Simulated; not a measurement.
# CH7AlB2: single points with varied inputs, part 2 of 2

Gaussian basis; the settings change from run to run. Earlier steps stand in the parts before.

**7. revPBE0/def2-TZVP**

Options: D3(BJ) dispersion.

Input file in.yaml:

```yaml
crystal:
  periodic: [false, false, false]
  atoms:
    - {symbol: B, position_ang: [-0.824545, 1.257556, 0.006022]}
    - {symbol: C, position_ang: [-0.852996, -0.259749, 0.006724]}
    - {symbol: B, position_ang: [0.048424, -0.779832, 1.083709]}
    - {symbol: Al, position_ang: [0.943695, -0.368189, -0.962672]}
    - {symbol: H, position_ang: [-1.798262, 1.878444, -0.306777]}
    - {symbol: H, position_ang: [0.153758, 1.860093, 0.351825]}
    - {symbol: H, position_ang: [-1.773735, -0.768215, -0.258076]}
    - {symbol: H, position_ang: [-0.167311, -1.570221, 1.947606]}
    - {symbol: H, position_ang: [1.240413, -0.403351, 1.023968]}
    - {symbol: H, position_ang: [1.750950, 0.911470, -1.403127]}
    - {symbol: H, position_ang: [1.344809, -1.815006, -1.468501]}
basis:
  gaussian: {orbitals: def2-TZVP}
hamiltonian: {xc: {name: revPBE0}, dispersion: d3bj}
```

Command:

```console
> dft run in.yaml --threads 2 --pin off --events-out ev --progress --plain --max-ram 4352MiB
```

The log of the run:

```text
Functional definition: revPBE0
  name "revPBE0"
  cite "Zhang & Yang, Phys. Rev. Lett. 80, 890 (1998) doi:10.1103/PhysRevLett.80.890"
  cite "Adamo & Barone, J. Chem. Phys. 110, 6158 (1999) doi:10.1063/1.478522"
  cite "Perdew, Burke & Ernzerhof, Phys. Rev. Lett. 77, 3865 (1996) doi:10.1103/PhysRevLett.77.3865"
  parameter a = 0.25
  parameter kappa = 1.245
  parameter beta = 0.06672455060314922
  exchange = (1 - a)*pbe_x(kappa = kappa, mu = beta*pi^2/3) + a*exact_x
  correlation = pbe_c(beta = beta)
1105 factors; their error is unknown
mean field evaluation 1: about -9091.6885 eV, gradient 5.2e1 eV
mean field evaluation 2: about -9085.8816 eV, gradient 6.6e1 eV
mean field evaluation 4: about -9098.4153 eV, gradient 2.5e0 eV
mean field evaluation 8: about -9098.4356 eV, gradient 3.8e-2 eV
mean field evaluation 16: about -9098.4401 eV, gradient 7.2e-5 eV
mean field -9098.44009713 eV, -334.3615064254 hartree, gradient 7.2e-5 eV, S^2 0.000000; 0 other end points of the search recorded, 0 dependent functions left out
reference -9098.44014606 eV, -334.3615082236 hartree; 18, 18 occupied and 154, 154 virtual orbitals, 1105 factors
Total energy: -9098.91410607 eV, -334.3789259325 hartree
```

Run time: 2.6 s. Hardware: 2 threads of Arm Neoverse V1, shared host; peak memory 0.26 GiB.

**8. r2SCAN0/def2-TZVP**

Options: atoms shaken by 0.15 Å, a point charge of -1.00 e beside it, D3(BJ) with three-body dispersion.

Input file in.yaml:

```yaml
crystal:
  periodic: [false, false, false]
  atoms:
    - {symbol: B, position_ang: [-0.673804, 1.245654, -0.119715]}
    - {symbol: C, position_ang: [-0.904388, -0.434170, -0.214816]}
    - {symbol: B, position_ang: [0.100744, -0.777867, 1.038782]}
    - {symbol: Al, position_ang: [0.998380, -0.428850, -1.093761]}
    - {symbol: H, position_ang: [-1.719060, 2.074587, 0.030816]}
    - {symbol: H, position_ang: [-0.186500, 1.977028, 0.132901]}
    - {symbol: H, position_ang: [-1.690183, -0.811205, -0.357779]}
    - {symbol: H, position_ang: [-0.433862, -1.501229, 1.864489]}
    - {symbol: H, position_ang: [1.493757, -0.551643, 0.832735]}
    - {symbol: H, position_ang: [1.931547, 0.902725, -1.167138]}
    - {symbol: H, position_ang: [1.505085, -1.927685, -1.376884]}
basis:
  gaussian: {orbitals: def2-TZVP, point_charges: [{charge: -1.00, position_ang: [6.159, -0.159, 0.041]}]}
hamiltonian: {xc: {name: r2SCAN0}, dispersion: d3bjatm}
output: {forces: true}
```

The command is unchanged.

The log of the run, cut to the lines that bear on the results:

```text
Functional definition: r2SCAN0
  name "r2SCAN0"
  cite "Bursch, Neugebauer, Ehlert & Grimme, J. Chem. Phys. 156, 134105 (2022) doi:10.1063/5.0086040"
  cite "Furness, Kaplan, Ning, Perdew & Sun, J. Phys. Chem. Lett. 11, 8208 (2020) doi:10.1021/acs.jpclett.0c02405"
  cite "Furness, Kaplan, Ning, Perdew & Sun, J. Phys. Chem. Lett. 11, 9248 (2020) doi:10.1021/acs.jpclett.0c03077"
  parent r2scan
[...]
1105 factors; their error is unknown
[...]
mean field -9092.97007437 eV, -334.1604867965 hartree, gradient 7.4e-6 eV, S^2 0.000000; 0 other end points of the search recorded, 0 dependent functions left out
[...]
reference -9092.97008743 eV, -334.1604872767 hartree; 18, 18 occupied and 154, 154 virtual orbitals, 1105 factors
Total energy: -9093.04065320 eV, -334.1630805209 hartree
Atom 0 at    -0.673804     1.245654    -0.119715 Å, force   -11.705997   -11.510165    -2.649004 eV/Å
Atom 1 at    -0.904388    -0.434170    -0.214816 Å, force    15.688189     9.235626     4.081951 eV/Å
Atom 2 at     0.100744    -0.777867     1.038782 Å, force    -0.756172    -0.224524    -2.924118 eV/Å
Atom 3 at     0.998380    -0.428850    -1.093761 Å, force     0.466248    -0.429901     0.761188 eV/Å
Atom 4 at    -1.719060     2.074587     0.030816 Å, force     0.269067    -1.950346    -0.996655 eV/Å
Atom 5 at    -0.186500     1.977028     0.132901 Å, force     9.954608     9.774103     3.657745 eV/Å
Atom 6 at    -1.690183    -0.811205    -0.357779 Å, force   -11.427648    -5.146782    -1.976169 eV/Å
Atom 7 at    -0.433862    -1.501229     1.864489 Å, force     1.070428     0.594759     0.017662 eV/Å
Atom 8 at     1.493757    -0.551643     0.832735 Å, force    -2.708549    -0.201139     0.795366 eV/Å
Atom 9 at     1.931547     0.902725    -1.167138 Å, force    -0.638739    -0.545921    -0.338204 eV/Å
Atom 10 at     1.505085    -1.927685    -1.376884 Å, force    -0.165765     0.411598    -0.442155 eV/Å
Dipole moment:     0.233032    -0.078963    -0.024373 e Å
```

It took 6.5 s on 2 threads of Arm Neoverse V1, shared host; peak memory 0.38 GiB.

Largest force 18.657 eV/Å, dipole 1.19 D.

**9. B2GP-PLYP/6-31++G****

This run has charge +1, multiplicity 2.

Input file in.yaml:

```yaml
crystal:
  periodic: [false, false, false]
  atoms:
    - {symbol: B, position_ang: [-0.824545, 1.257556, 0.006022]}
    - {symbol: C, position_ang: [-0.852996, -0.259749, 0.006724]}
    - {symbol: B, position_ang: [0.048424, -0.779832, 1.083709]}
    - {symbol: Al, position_ang: [0.943695, -0.368189, -0.962672]}
    - {symbol: H, position_ang: [-1.798262, 1.878444, -0.306777]}
    - {symbol: H, position_ang: [0.153758, 1.860093, 0.351825]}
    - {symbol: H, position_ang: [-1.773735, -0.768215, -0.258076]}
    - {symbol: H, position_ang: [-0.167311, -1.570221, 1.947606]}
    - {symbol: H, position_ang: [1.240413, -0.403351, 1.023968]}
    - {symbol: H, position_ang: [1.750950, 0.911470, -1.403127]}
    - {symbol: H, position_ang: [1.344809, -1.815006, -1.468501]}
basis:
  gaussian: {orbitals: "6-31++G**"}
total_charge: 1
magnetization: {spin_polarized: true, initial_magnetization: 1}
hamiltonian: {xc: {name: B2GP-PLYP}}
```

The command is unchanged.

The log of the run, cut to the lines that bear on the results:

```text
Functional definition: B2GP-PLYP
  name "B2GP-PLYP"
  cite "Karton, Tarnopolsky, Lamère, Schatz & Martin, J. Phys. Chem. A 112, 12868 (2008) doi:10.1021/jp801805p"
  cite "Becke, Phys. Rev. A 38, 3098 (1988) doi:10.1103/PhysRevA.38.3098"
  cite "Lee, Yang & Parr, Phys. Rev. B 37, 785 (1988) doi:10.1103/PhysRevB.37.785"
[...]
1076 factors; integrals over basis functions are off by at most 1.3e-3 eV
[...]
mean field -9076.66241631 eV, -333.5611914168 hartree, gradient 4.8e-6 eV, S^2 0.762821; 4 other end points of the search recorded, 0 dependent functions left out
8 core orbitals not correlated: weight in the atoms' cores, before any rotation towards them, 1.000 or more for the frozen orbitals, at most 0.000 for the correlated occupied ones
reference -9076.66258353 eV, -333.5611975617 hartree; 10, 9 occupied and 104, 105 virtual orbitals, 1076 factors
second order -11.13607372 eV of doubles, -0.00000000 eV of singles
Total energy: -9080.67157007 eV, -333.7085250997 hartree
```

It took 11 s on 2 threads of Arm Neoverse V1, shared host; peak memory 0.42 GiB.

⟨S²⟩ 0.763.

**10. SVWN5/def2-TZVPP**

This run has charge +1, multiplicity 2, a point charge of 2.00 e beside it.

in.yaml, as its differences from that of step 9:

```diff
@@ -15,5 +15,6 @@
 basis:
-  gaussian: {orbitals: "6-31++G**"}
+  gaussian: {orbitals: def2-TZVPP, point_charges: [{charge: 2.00, position_ang: [4.677, -0.435, -0.068]}]}
 total_charge: 1
 magnetization: {spin_polarized: true, initial_magnetization: 1}
-hamiltonian: {xc: {name: B2GP-PLYP}}
+hamiltonian: {xc: {name: SVWN5}}
+output: {forces: true}
```

Launched as before.

The log of the run, cut to the lines that bear on the results:

```text
Functional definition: SVWN5
  name "SVWN5"
  cite "Dirac, Proc. Camb. Phil. Soc. 26, 376 (1930) doi:10.1017/S0305004100016108"
  cite "Slater, Phys. Rev. 81, 385 (1951) doi:10.1103/PhysRev.81.385"
  cite "Vosko, Wilk & Nusair, Can. J. Phys. 58, 1200 (1980) doi:10.1139/p80-159"
[...]
1200 factors; their error is unknown
[...]
mean field -9029.84138100 eV, -331.8405501054 hartree, gradient 7.9e-6 eV, S^2 0.752763; 6 other end points of the search recorded, 0 dependent functions left out
[...]
reference -9029.84143134 eV, -331.8405519555 hartree; 18, 17 occupied and 215, 216 virtual orbitals, 1200 factors
Total energy: -9029.84143134 eV, -331.8405519555 hartree
Atom 0 at    -0.824545     1.257556     0.006022 Å, force     1.165598    -2.685717     0.077161 eV/Å
Atom 1 at    -0.852996    -0.259749     0.006724 Å, force     0.127601     1.540769    -0.204520 eV/Å
Atom 2 at     0.048424    -0.779832     1.083709 Å, force    -0.791269    -0.413104     0.582383 eV/Å
Atom 3 at     0.943695    -0.368189    -0.962672 Å, force    -1.321334     0.526468     0.308952 eV/Å
Atom 4 at    -1.798262     1.878444    -0.306777 Å, force    -1.062540     0.876733     0.139342 eV/Å
Atom 5 at     0.153758     1.860093     0.351825 Å, force     0.402308     1.048353    -0.400539 eV/Å
Atom 6 at    -1.773735    -0.768215    -0.258076 Å, force    -0.435244    -0.732935    -0.477060 eV/Å
Atom 7 at    -0.167311    -1.570221     1.947606 Å, force     0.069284    -0.003314     0.218062 eV/Å
Atom 8 at     1.240413    -0.403351     1.023968 Å, force     0.582646    -0.036923    -0.351584 eV/Å
Atom 9 at     1.750950     0.911470    -1.403127 Å, force     0.761491     0.305585     0.256662 eV/Å
Atom 10 at     1.344809    -1.815006    -1.468501 Å, force     0.278486    -0.483561     0.001209 eV/Å
Dipole moment:    -1.211033     0.279372    -0.021567 e Å
```

Run time: 8 s. Hardware: 2 threads of Arm Neoverse V1, shared host; peak memory 0.44 GiB.

Largest force 2.929 eV/Å, ⟨S²⟩ 0.753.

**11. The runs in one table**

| level | charge | multiplicity | geometry | functions | energy (eV) | time |
| --- | --- | --- | --- | --- | --- | --- |
| r2SCAN/x2c-TZVPPall | 0 | 1 | relaxed | 233 | -9111.052 | 47 s |
| PBE/pcseg-2 | 0 | 3 | relaxed | 222 | -9089.002 | 20 s |
| HSE06/aug-pcseg-2 | 0 | 1 | relaxed | 349 | -9093.867 | 16 s |
| B2PLYP/ANO-RCC-VTZP | 0 | 1 | relaxed | 222 | -9107.828 | 21 s |
| wB97X-V/x2c-TZVPPall | 0 | 3 | relaxed | 233 | -9107.178 | 42 s |
| revPBE0/def2-TZVP | 0 | 1 | relaxed | 172 | -9098.914 | 2.6 s |
| r2SCAN0/def2-TZVP | 0 | 1 | shaken, point charge | 172 | -9093.041 | 6.5 s |
| B2GP-PLYP/6-31++G** | 1 | 2 | relaxed | 122 | -9080.672 | 11 s |
| SVWN5/def2-TZVPP | 1 | 2 | relaxed, point charge | 233 | -9029.841 | 8 s |

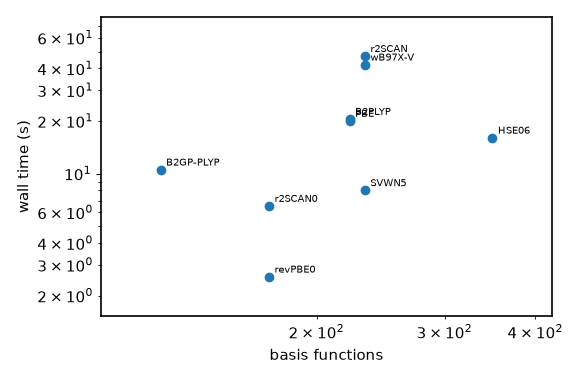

Wall time against the number of basis functions (shared host).

**12. Summary of results**

What follows sums up all 2 parts.

```
                                         quantity                      value
                                             runs                          9
                                         quickest   revPBE0/def2-TZVP, 2.6 s
                                          slowest  r2SCAN/x2c-TZVPPall, 47 s
spread of total energies, same state and geometry                    17.2 eV
                  dipole, same state and geometry             0.73 to 0.77 D
```

Run time spans a factor of 18, from revPBE0/def2-TZVP to r2SCAN/x2c-TZVPPall. The jobs differ in tasks and options as well as level. The totals spread over 17 eV; they can't be compared across methods or bases. Some of these runs are scalar-relativistic and others not, which shifts the totals of all-electron atoms past neon by eV; core potentials, where a basis has them, take the core out of the total altogether. At the PBE0-D4/def2-TZVP geometry and in the same state, runs without warnings or point charges leave forces up to 0.31 eV/Å (B2PLYP/ANO-RCC-VTZP). At that geometry and state the dipole changes by 5 % between the lowest and highest value.
